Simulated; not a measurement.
# Preparing Li2Se (Fm-3m) as a host crystal, part 2 of 3

Before any defect goes in: Li2Se (Fm-3m) at rest, and how it screens a charge.

Plane-wave PAW DFT, PBE; relaxation of the host's cell and atoms; PAW set soft_1 (the session's first sound run).

So far, mean electronic dielectric tensor: step 3 (dielectric tensors of the host) 4.40.

## 4. Defect free supercell relaxed in its symmetry

This step: plane-wave PAW DFT, PBE; relaxation of the defect-free supercell in its symmetry; PAW set soft_1.

System of this step: Li2Se (Fm-3m). The cell holds 48 atoms: 32 Li and 16 Se. Its edges and angles: a = 10.404 Å, b = 10.404 Å, c = 10.404 Å, α = 109.5°, β = 109.5°, γ = 109.5°.

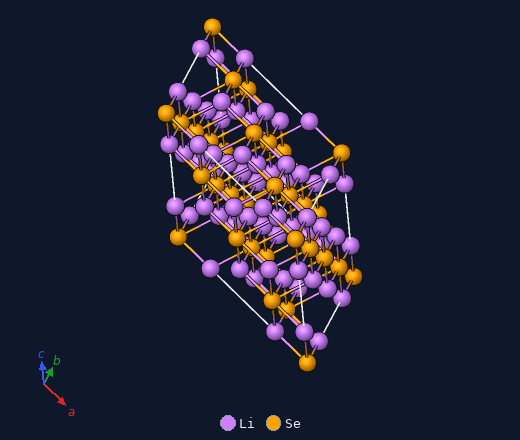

The cell of this step (lithium purple, selenium orange). Some periodic images of atoms are drawn too.

Contents of pristine.symmetric/input.yaml:

```yaml
crystal:
  lattice:
    - [-6.0065248453, 6.0065248453, 6.0065248453]
    - [6.0065248453, -6.0065248453, 6.0065248453]
    - [6.0065248453, 6.0065248453, -6.0065248453]
  atoms:
    - { symbol: Li, position: [0.0, 0.0, 0.25] }
    - { symbol: Li, position: [0.0, 0.25, 0.0] }
    - { symbol: Li, position: [0.0, 0.5, 0.75] }
    - { symbol: Li, position: [0.0, 0.75, 0.5] }
    - { symbol: Li, position: [0.25, 0.0, 0.0] }
    - { symbol: Li, position: [0.25, 0.25, 0.75] }
    - { symbol: Li, position: [0.25, 0.5, 0.5] }
    - { symbol: Li, position: [0.25, 0.75, 0.25] }
    - { symbol: Li, position: [0.5, 0.0, 0.75] }
    - { symbol: Li, position: [0.5, 0.25, 0.5] }
    - { symbol: Li, position: [0.5, 0.5, 0.25] }
    - { symbol: Li, position: [0.5, 0.75, 0.0] }
    - { symbol: Li, position: [0.75, 0.0, 0.5] }
    - { symbol: Li, position: [0.75, 0.25, 0.25] }
    - { symbol: Li, position: [0.75, 0.5, 0.0] }
    - { symbol: Li, position: [0.75, 0.75, 0.75] }
    - { symbol: Li, position: [0.0, 0.0, 0.75] }
    - { symbol: Li, position: [0.0, 0.25, 0.5] }
    - { symbol: Li, position: [0.0, 0.5, 0.25] }
    - { symbol: Li, position: [0.0, 0.75, 0.0] }
    - { symbol: Li, position: [0.25, 0.0, 0.5] }
    - { symbol: Li, position: [0.25, 0.25, 0.25] }
    - { symbol: Li, position: [0.25, 0.5, 0.0] }
    - { symbol: Li, position: [0.25, 0.75, 0.75] }
    - { symbol: Li, position: [0.5, 0.0, 0.25] }
    - { symbol: Li, position: [0.5, 0.25, 0.0] }
    - { symbol: Li, position: [0.5, 0.5, 0.75] }
    - { symbol: Li, position: [0.5, 0.75, 0.5] }
    - { symbol: Li, position: [0.75, 0.0, 0.0] }
    - { symbol: Li, position: [0.75, 0.25, 0.75] }
    - { symbol: Li, position: [0.75, 0.5, 0.5] }
    - { symbol: Li, position: [0.75, 0.75, 0.25] }
    - { symbol: Se, position: [0.0, 0.0, 0.0] }
    - { symbol: Se, position: [0.0, 0.25, 0.75] }
    - { symbol: Se, position: [0.0, 0.5, 0.5] }
    - { symbol: Se, position: [0.0, 0.75, 0.25] }
    - { symbol: Se, position: [0.25, 0.0, 0.75] }
    - { symbol: Se, position: [0.25, 0.25, 0.5] }
    - { symbol: Se, position: [0.25, 0.5, 0.25] }
    - { symbol: Se, position: [0.25, 0.75, 0.0] }
    - { symbol: Se, position: [0.5, 0.0, 0.5] }
    - { symbol: Se, position: [0.5, 0.25, 0.25] }
    - { symbol: Se, position: [0.5, 0.5, 0.0] }
    - { symbol: Se, position: [0.5, 0.75, 0.75] }
    - { symbol: Se, position: [0.75, 0.0, 0.25] }
    - { symbol: Se, position: [0.75, 0.25, 0.0] }
    - { symbol: Se, position: [0.75, 0.5, 0.75] }
    - { symbol: Se, position: [0.75, 0.75, 0.5] }
basis:
  ecutwfc: 420
  xc_grid: 2
hamiltonian:
  xc: pbe
  pseudopotentials: { kind: paw, paw: { folder: soft_1 } }
kpoints:
  mp_grid: { grid: [1, 1, 1] }
scf:
  occupations: { method: fermi_dirac, width: 0.01 }
  max_iter: 100
  lower_state_search: "off"
output:
  forces: true
relax:
  f_tol: 0.015
  max_steps: 60
  escape_saddle: false
checkpoint:
  write: "../pristine.symmetric.run"
  compress: false
  write_wavefunctions: false
  write_every: 100000
```

Run with:

```sh
> dft run input.yaml --threads 8 --pin off --max-ram 17899MiB --backend cpu --events-out ev --progress --plain --runs-dir out
```

Numbers of over 12 decimals in the logs are rounded to 6 here.

Output:

```text
[...]
Crystal: 48 atoms, lattice volume = 866.822 Å³
Basis set: ecut = 420 eV, 16949 PW (Γ), exchange–correlation on 144×144×144 points (8 copies of the dense FFT grid, shifted against one another)
Bands: 224, of which v1, the nominal top of the filled ones, is band 176 counted from 1 (175 counted from 0)
Symmetry: 768 space group operations
[...]
k-points: 1
[...]
SCF iter   1: F=—  HF=-94115.517526 eV  |F-HF|=—  |Δ(HF+E_count)|=         —  Δρ=3.20e-2  dr2=5.04e0  ethr=3.10e-3  ⟨swp⟩=6.0  Hψ=829  notcnv=0  defer=12
[...]
SCF iter   8: F=-94115.525718 eV  HF=-94115.525718 eV  |F-HF|=7.81e-8  |Δ(HF+E_count)|=   4.19e-6  Δρ=1.74e-6  dr2=2.07e-8  ethr=2.84e-11  ⟨swp⟩=4.0  Hψ=628  notcnv=0
SCF 1 converged in 8 iterations: F = -94115.525718 eV  dr2 = 2.07e-8
[...]
relax step   1: F+E_penalty+E_count = -94115.52571799 eV  Δ(F+E_penalty+E_count) = +0.000e0 eV  max|allowed force component| = 1.340e-24 eV/Å  Δτ_max = 0.0000 Å  (8 SCF iters, accepted)
SCF converged after 8 iterations
Free energy (F): -94115.525718 eV
[...]
Internal energy: -94115.525718 eV  (E = F + TS)
E sigma→0 (E₀):  -94115.525718 eV
Fermi energy:    4.717631 eV
[...]
--- Relaxed structure (1 steps of the walk, 1 accepted, 0 SCFs on fresh bases) ---
  F+E_penalty+E_count = -94115.52571799 eV   max|allowed force component| = 1.340e-24 eV/Å
  atoms:
    - { symbol: Li, position: [0.0, 0.0, 0.25] }
    - { symbol: Li, position: [0.0, 0.25, 0.0] }
    - { symbol: Li, position: [0.0, 0.500000, 0.750000] }
    - { symbol: Li, position: [0.0, 0.750000, 0.500000] }
    - { symbol: Li, position: [0.25, 0.0, 0.0] }
    - { symbol: Li, position: [0.250000, 0.250000, 0.75] }
    - { symbol: Li, position: [0.25, 0.5, 0.5] }
    - { symbol: Li, position: [0.250000, 0.75, 0.250000] }
    - { symbol: Li, position: [0.500000, 0.0, 0.750000] }
    - { symbol: Li, position: [0.5, 0.25, 0.5] }
    - { symbol: Li, position: [0.5, 0.5, 0.25] }
    - { symbol: Li, position: [0.500000, 0.750000, 0.0] }
    - { symbol: Li, position: [0.750000, 0.0, 0.500000] }
    - { symbol: Li, position: [0.75, 0.250000, 0.250000] }
    - { symbol: Li, position: [0.750000, 0.500000, 0.0] }
    - { symbol: Li, position: [0.75, 0.75, 0.75] }
    - { symbol: Li, position: [0.0, 0.0, 0.75] }
    - { symbol: Li, position: [0.0, 0.25, 0.5] }
    - { symbol: Li, position: [0.0, 0.5, 0.25] }
    - { symbol: Li, position: [0.0, 0.75, 0.0] }
    - { symbol: Li, position: [0.25, 0.0, 0.5] }
    - { symbol: Li, position: [0.25, 0.25, 0.25] }
    - { symbol: Li, position: [0.25, 0.5, 0.0] }
    - { symbol: Li, position: [0.250000, 0.750000, 0.750000] }
    - { symbol: Li, position: [0.5, 0.0, 0.25] }
    - { symbol: Li, position: [0.5, 0.25, 0.0] }
    - { symbol: Li, position: [0.5, 0.5, 0.75] }
    - { symbol: Li, position: [0.500000, 0.750000, 0.5] }
    - { symbol: Li, position: [0.75, 0.0, 0.0] }
    - { symbol: Li, position: [0.750000, 0.250000, 0.750000] }
    - { symbol: Li, position: [0.750000, 0.500000, 0.5] }
    - { symbol: Li, position: [0.750000, 0.750000, 0.25] }
    - { symbol: Se, position: [0.0, 0.0, 0.0] }
    - { symbol: Se, position: [0.0, 0.250000, 0.75] }
    - { symbol: Se, position: [0.0, 0.5, 0.5] }
    - { symbol: Se, position: [0.0, 0.75, 0.250000] }
    - { symbol: Se, position: [0.250000, 0.0, 0.75] }
    - { symbol: Se, position: [0.25, 0.25, 0.5] }
    - { symbol: Se, position: [0.250000, 0.5, 0.25] }
    - { symbol: Se, position: [0.250000, 0.75, 0.0] }
    - { symbol: Se, position: [0.5, 0.0, 0.5] }
    - { symbol: Se, position: [0.5, 0.250000, 0.25] }
    - { symbol: Se, position: [0.5, 0.5, 0.0] }
    - { symbol: Se, position: [0.5, 0.750000, 0.750000] }
    - { symbol: Se, position: [0.75, 0.0, 0.250000] }
    - { symbol: Se, position: [0.75, 0.250000, 0.0] }
    - { symbol: Se, position: [0.750000, 0.5, 0.750000] }
    - { symbol: Se, position: [0.750000, 0.750000, 0.5] }
```

Wall time 1.9 s (8 threads of Intel Xeon at 2.60GHz (Ice Lake), shared host); peak memory 1 GiB; 11 s of CPU time.

The forces vanish from the start, and no atom moves.

## 5. Defect free supercell relaxed from displaced atoms

This step: plane-wave PAW DFT, PBE; relaxation of the defect-free supercell from random displacements, a test of the host's stability; PAW set soft_1.

pristine.rattled/input.yaml, as its differences from pristine.symmetric/input.yaml of step 4:

```diff
@@ -70,6 +70,6 @@
   f_tol: 0.015
-  max_steps: 60
-  escape_saddle: false
+  max_steps: 120
+  random_displacement: { amplitude: 0.06, seed: 6330 }
 checkpoint:
-  write: "../pristine.symmetric.run"
+  write: "../pristine.rattled.run"
   compress: false
```

Output:

```text
[...]
Crystal: 48 atoms, lattice volume = 866.822 Å³
Basis set: ecut = 420 eV, 16949 PW (Γ), exchange–correlation on 144×144×144 points (8 copies of the dense FFT grid, shifted against one another)
Bands: 224, of which v1, the nominal top of the filled ones, is band 176 counted from 1 (175 counted from 0)
Symmetry: 1 space group operations
k-points: 1
[...]
SCF iter   1: F=—  HF=-94115.312274 eV  |F-HF|=—  |Δ(HF+E_count)|=         —  Δρ=3.21e-2  dr2=5.17e0  ethr=3.10e-3  ⟨swp⟩=8.0  Hψ=932  notcnv=0  defer=14
[...]
SCF iter   8: F=-94115.263538 eV  HF=-94115.263538 eV  |F-HF|=9.64e-8  |Δ(HF+E_count)|=   9.64e-6  Δρ=3.28e-6  dr2=1.22e-7  ethr=7.98e-10  ⟨swp⟩=2.0  Hψ=698  notcnv=0
SCF 1 converged in 8 iterations: F = -94115.263538 eV  dr2 = 1.22e-7
[...]
relax step   1: F+E_penalty+E_count = -94115.26353848 eV  Δ(F+E_penalty+E_count) = +0.000e0 eV  max|allowed force component| = 3.276e-1 eV/Å  Δτ_max = 0.0000 Å  (8 SCF iters, dr2 threshold 5.63e-6 eV, accepted)
[...]
relax step   2: F+E_penalty+E_count = -94115.41407324 eV  Δ(F+E_penalty+E_count) = -1.505e-1 eV  max|allowed force component| = 2.201e-1 eV/Å  Δτ_max = 0.1342 Å  (6 SCF iters, dr2 threshold 6.71e-6 eV, accepted)
relax step   3: F+E_penalty+E_count = -94115.52545796 eV  Δ(F+E_penalty+E_count) = -1.114e-1 eV  max|allowed force component| = 6.993e-3 eV/Å  Δτ_max = 0.0799 Å  (6 SCF iters, dr2 threshold 3.03e-6 eV, accepted)
[...]
SCF iter   3: F=-94115.525458 eV  HF=-94115.525458 eV  |F-HF|=1.37e-9  |Δ(HF+E_count)|=   1.98e-7  Δρ=1.31e-6  dr2=2.39e-8  ethr=2.84e-11  ⟨swp⟩=4.0  Hψ=660  notcnv=0
SCF 4 converged in 3 iterations: F = -94115.525458 eV  dr2 = 2.39e-8
relax step   4: F+E_penalty+E_count = -94115.52545808 eV  Δ(F+E_penalty+E_count) = -1.126e-7 eV  max|allowed force component| = 6.961e-3 eV/Å  Δτ_max = 0.0000 Å  (3 SCF iters, accepted)
SCF converged after 3 iterations
Free energy (F): -94115.525458 eV
[...]
Internal energy: -94115.525458 eV  (E = F + TS)
E sigma→0 (E₀):  -94115.525458 eV
Fermi energy:    4.717627 eV
[...]
--- Forces (eV/Å), atoms counted from 1 ---
  atom   1  Li    -0.00282080    -0.00135251     0.00083041
  atom   2  Li    -0.00131700    -0.00118606     0.00347006
  atom   3  Li    -0.00107162    -0.00441252     0.00004516
  atom   4  Li    -0.00005489    -0.00439636    -0.00127193
  atom   5  Li     0.00069766     0.00525517    -0.00316824
  atom   6  Li     0.00238457     0.00177200     0.00117507
  atom   7  Li    -0.00220878    -0.00539359    -0.00477716
  atom   8  Li     0.00067378     0.00364565     0.00233984
  atom   9  Li     0.00696092     0.00092598    -0.00031064
  atom  10  Li     0.00124944     0.00112099    -0.00308706
  atom  11  Li     0.00076912    -0.00572340    -0.00176366
  atom  12  Li     0.00056241    -0.00308752     0.00328815
  atom  13  Li    -0.00142043     0.00177456    -0.00155542
  atom  14  Li    -0.00388186    -0.00160968    -0.00356166
  atom  15  Li    -0.00392451    -0.00558236    -0.00012758
  atom  16  Li    -0.00371226     0.00404954     0.00110137
  atom  17  Li     0.00207590    -0.00671111    -0.00110868
  atom  18  Li     0.00010421     0.00028080    -0.00149222
  atom  19  Li     0.00213244     0.00040951     0.00135208
  atom  20  Li     0.00038820    -0.00100001     0.00179665
  atom  21  Li    -0.00330893    -0.00044816    -0.00402648
  atom  22  Li     0.00210846    -0.00206850    -0.00343828
  atom  23  Li    -0.00440362     0.00440710    -0.00275404
  atom  24  Li    -0.00198227    -0.00400886    -0.00426720
  atom  25  Li    -0.00239043    -0.00270409    -0.00182930
  atom  26  Li     0.00028328     0.00143255     0.00355837
  atom  27  Li    -0.00192826    -0.00122872     0.00247047
  atom  28  Li     0.00128781     0.00008253    -0.00231245
  atom  29  Li    -0.00241393    -0.00053121     0.00106647
  atom  30  Li     0.00249318     0.00347245     0.00040284
  atom  31  Li     0.00069703     0.00089044     0.00292516
  atom  32  Li    -0.00139056     0.00176335    -0.00075311
  atom  33  Se    -0.00236529     0.00004795     0.00063999
  atom  34  Se    -0.00005544     0.00111449     0.00185222
  atom  35  Se    -0.00042712    -0.00076918    -0.00099418
  atom  36  Se     0.00041249     0.00177725    -0.00229117
  atom  37  Se     0.00118163     0.00418048     0.00181176
  atom  38  Se     0.00130452     0.00410139     0.00024251
  atom  39  Se     0.00081137    -0.00096886     0.00006985
  atom  40  Se    -0.00283026     0.00232291    -0.00427415
  atom  41  Se     0.00249973     0.00304740     0.00442533
  atom  42  Se     0.00513134     0.00324953     0.00055460
  atom  43  Se     0.00495413    -0.00016648     0.00673948
  atom  44  Se     0.00272173    -0.00267826     0.00094984
  atom  45  Se     0.00176769     0.00296304     0.00261671
  atom  46  Se    -0.00023761     0.00344865     0.00326128
  atom  47  Se    -0.00075015     0.00055020     0.00037859
  atom  48  Se    -0.00076559    -0.00207175    -0.00020675
  max |Σ_I F_I| component: 1.33e-5 eV/Å
--- Relaxed structure (4 steps of the walk, 4 accepted, 0 SCFs on fresh bases) ---
  F+E_penalty+E_count = -94115.52545808 eV   max|allowed force component| = 6.961e-3 eV/Å
  atoms:
    - { symbol: Li, position: [-0.000558, -0.000138, 0.250046] }
    - { symbol: Li, position: [-0.000750, 0.249593, -8.871221218514913e-5] }
    - { symbol: Li, position: [-0.000347, 0.499867, 0.750155] }
    - { symbol: Li, position: [-0.000272, 0.749705, 0.499982] }
    - { symbol: Li, position: [0.249265, -0.000207, -0.000433] }
    - { symbol: Li, position: [0.249131, 0.249515, 0.749584] }
    - { symbol: Li, position: [0.249987, 0.500085, 0.500166] }
    - { symbol: Li, position: [0.249129, 0.749576, 0.249630] }
    - { symbol: Li, position: [0.499401, -0.000703, 0.749354] }
    - { symbol: Li, position: [0.499515, 0.249842, 0.499695] }
    - { symbol: Li, position: [0.499821, 0.499729, 0.250041] }
    - { symbol: Li, position: [0.499431, 0.749444, 4.4061639713210976e-5] }
    - { symbol: Li, position: [0.749507, -0.000156, 0.499900] }
    - { symbol: Li, position: [0.749734, 0.250118, 0.250107] }
    - { symbol: Li, position: [0.749610, 0.499791, 0.000277] }
    - { symbol: Li, position: [0.749309, 0.749834, 0.749924] }
    - { symbol: Li, position: [-0.000313, -0.000314, 0.750059] }
    - { symbol: Li, position: [-0.000479, 0.249898, 0.499895] }
    - { symbol: Li, position: [-0.000526, 0.499552, 0.249819] }
    - { symbol: Li, position: [-0.000658, 0.749737, -0.000107] }
    - { symbol: Li, position: [0.249611, 6.496300362091034e-5, 0.499858] }
    - { symbol: Li, position: [0.249649, 0.249785, 0.249766] }
    - { symbol: Li, position: [0.249336, 0.499927, -0.000109] }
    - { symbol: Li, position: [0.249953, 0.750025, 0.750211] }
    - { symbol: Li, position: [0.499571, -0.000121, 0.249932] }
    - { symbol: Li, position: [0.499130, 0.249305, -0.000476] }
    - { symbol: Li, position: [0.499452, 0.499549, 0.750103] }
    - { symbol: Li, position: [0.499591, 0.749678, 0.499648] }
    - { symbol: Li, position: [0.749324, -0.000221, 6.563209869575592e-5] }
    - { symbol: Li, position: [0.749157, 0.249585, 0.749568] }
    - { symbol: Li, position: [0.749503, 0.499691, 0.499986] }
    - { symbol: Li, position: [0.749409, 0.749763, 0.249906] }
    - { symbol: Se, position: [-0.000586, -0.000206, -2.2770651497074524e-5] }
    - { symbol: Se, position: [-0.000671, 0.249681, 0.749864] }
    - { symbol: Se, position: [-0.000295, 0.499865, 0.500047] }
    - { symbol: Se, position: [-0.000578, 0.749760, 0.249860] }
    - { symbol: Se, position: [0.249371, -0.000394, 0.749596] }
    - { symbol: Se, position: [0.249433, 0.249794, 0.499739] }
    - { symbol: Se, position: [0.249532, 0.499733, 0.249846] }
    - { symbol: Se, position: [0.249509, 0.749987, -0.000101] }
    - { symbol: Se, position: [0.499226, -0.000477, 0.499581] }
    - { symbol: Se, position: [0.499466, 0.249626, 0.249667] }
    - { symbol: Se, position: [0.499212, 0.499361, -0.000203] }
    - { symbol: Se, position: [0.499611, 0.749647, 0.749976] }
    - { symbol: Se, position: [0.749352, -0.000309, 0.249864] }
    - { symbol: Se, position: [0.749207, 0.249552, -0.000288] }
    - { symbol: Se, position: [0.749413, 0.499715, 0.749926] }
    - { symbol: Se, position: [0.749635, 0.749777, 0.499999] }
```

Run time: 6.4 s. Hardware: 8 threads; peak memory 1 GiB.

Relaxation path:

| step | energy less that of the first step (eV) | largest force component (eV/Å) |
| --- | --- | --- |
| 1 | 0.0000 | 0.3276 |
| 2 | -0.1505 | 0.2201 |
| 3 | -0.2619 | 0.0070 |
| 4 | -0.2619 | 0.0070 |

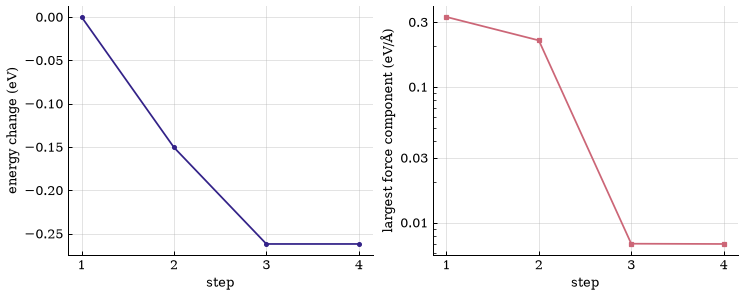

Energy and largest force along the relaxation.

The relaxation ends 5.5 meV an atom lower than the displaced start, with a largest force component of 0.0070 eV/Å.

## 6. Host on a dense mesh

This step: plane-wave PAW DFT, PBE; single point of the defect-free host, a test of the k-point sampling; PAW set soft_1.

System of this step: Li2Se (Fm-3m). It takes space group Fm-3m (No. 225, cubic). Conventional cell: a = 6.007 Å, b = 6.007 Å, c = 6.007 Å, α = 90.00°, β = 90.00°, γ = 90.00°. Nearest to Li lie 4 Se at 2.60 Å. Nearest to Se lie 8 Li at 2.60 Å. Farther neighbours and most contacts between anions are not listed.

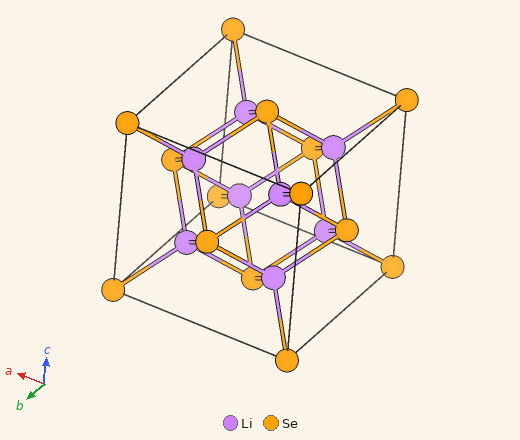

The cell of this step (lithium purple, selenium orange). Some periodic images of atoms are drawn too.

Contents of dense/input.yaml:

```yaml
crystal:
  lattice:
    - [0.0, 3.0032624226, 3.0032624226]
    - [3.0032624226, 0.0, 3.0032624226]
    - [3.0032624226, 3.0032624226, 0.0]
  atoms:
    - { symbol: Li, position: [0.75, 0.75, 0.75] }
    - { symbol: Li, position: [0.25, 0.25, 0.25] }
    - { symbol: Se, position: [0.0, 0.0, 0.0] }
basis:
  ecutwfc: 420
  xc_grid: 2
hamiltonian:
  xc: pbe
  pseudopotentials: { kind: paw, paw: { folder: soft_1 } }
kpoints:
  mp_grid: { grid: [8, 8, 8] }
scf:
  occupations: { method: fermi_dirac, width: 0.01 }
  max_iter: 100
  lower_state_search: "off"
checkpoint:
  write: "../dense.run"
  compress: false
  write_wavefunctions: false
  write_every: 100000
```

Output:

```text
[...]
Crystal: 3 atoms, lattice volume = 54.176 Å³
Basis set: ecut = 420 eV, 1067 PW (Γ), exchange–correlation on 60×60×60 points (8 copies of the dense FFT grid, shifted against one another)
Bands: 15, of which v1, the nominal top of the filled ones, is band 11 counted from 1 (10 counted from 0)
Symmetry: 48 space group operations
[...]
k-points: 29 of 512
[...]
SCF iter   1: F=—  HF=-5882.281660 eV  |F-HF|=—  |Δ(HF+E_count)|=         —  Δρ=3.18e-2  dr2=3.05e-1  ethr=3.10e-3  ⟨swp⟩=5.5  Hψ=1984  notcnv=0
[...]
SCF iter   6: F=-5882.276492 eV  HF=-5882.276492 eV  |F-HF|=2.86e-8  |Δ(HF+E_count)|=   1.02e-5  Δρ=1.41e-5  dr2=8.43e-8  ethr=4.55e-10  ⟨swp⟩=1.0  Hψ=1102  notcnv=0
SCF 1 converged in 6 iterations: F = -5882.276492 eV  dr2 = 8.43e-8
[...]
SCF converged after 6 iterations
Free energy (F): -5882.276492 eV
[...]
Internal energy: -5882.276492 eV  (E = F + TS)
E sigma→0 (E₀):  -5882.276492 eV
Fermi energy:    4.690625 eV
[...]
```

Elapsed: 0.32 s, on 8 threads; peak memory 0.39 GiB; 1.3 s of CPU time.

(Part 2 of 3 ends here.)

[Logs are printed without paths, hosts, clocks, repeated set-up lines and the standing remarks that a program may print on its own settings, such as how far it seeks lower states.]

[Hosts, paths, dates, database ids (printed as entryN), source tags and the programs' standing remarks are cut or masked in the printed files.]

[Runs of the host that timed out are not shown.]

[For some hosts the program warned that the k-mesh of the response run may be too coarse for force constants and the static dielectric constant; such warnings are not always shown.]
